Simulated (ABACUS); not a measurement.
System: As, space group R-3m (No. 166).

The given structure:
```xyz
2
Lattice="1.8808 1.0859 3.5141 -1.8808 1.0859 3.5141 0.0000 -2.1718 3.5141" Properties=species:S:1:pos:R:3 pbc="T T T"
As    0.0000    0.0000    2.3825
As    0.0000    0.0000    8.1597
```

Method: DFT in plane waves or numerical atomic orbitals with pseudopotentials, no spin polarisation; energies at scaled volumes of the given cell, shape and fractions fixed, counted from the fit's minimum, third-order Birch-Murnaghan fit (ABACUS 3.10.1). Level: PBE.

- k mesh: 7×7×7
- occupations: Fermi–Dirac
- smearing width: 0.05 eV
- potentials: PseudoDojo NC SR 0.5 PBE standard
- wave cutoff: 1143 eV
- density cutoff: 4572 eV
- program settings: basis pw

Predict the energy and pressure against volume. The volume takes the values 20.24, 21.10, 21.96, 22.82 Å³/atom.

A third-order Birch–Murnaghan fit gives V0 = 22.60 Å³/atom, B0 = 69 GPa and B′ = 4.3. The energy falls from 64.67 meV/atom at volume 20.24 Å³/atom to 0.45 meV/atom at 22.82 Å³/atom. The pressure falls from 9.68 GPa at volume 20.24 Å³/atom to −0.65 GPa at 22.82 Å³/atom, and changes sign near 22.62 Å³/atom.

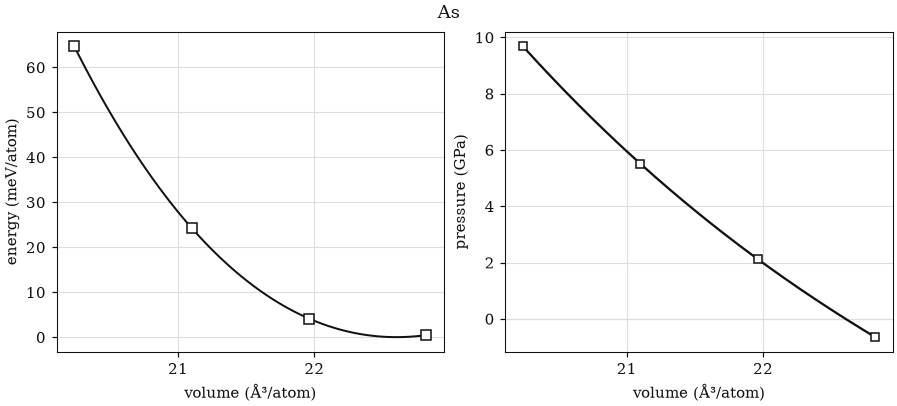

Note: shape and atomic fractions are frozen while scaling, which makes layered, chain and framework solids too stiff.

Time and hardware: 4 of the runs behind this (PBE equation of state; inputs of 2 atoms) took 12 to 14 s of wall time each, on 4 MPI ranks of Intel Xeon Platinum 8488C (Sapphire Rapids). The hosts were shared with other jobs.
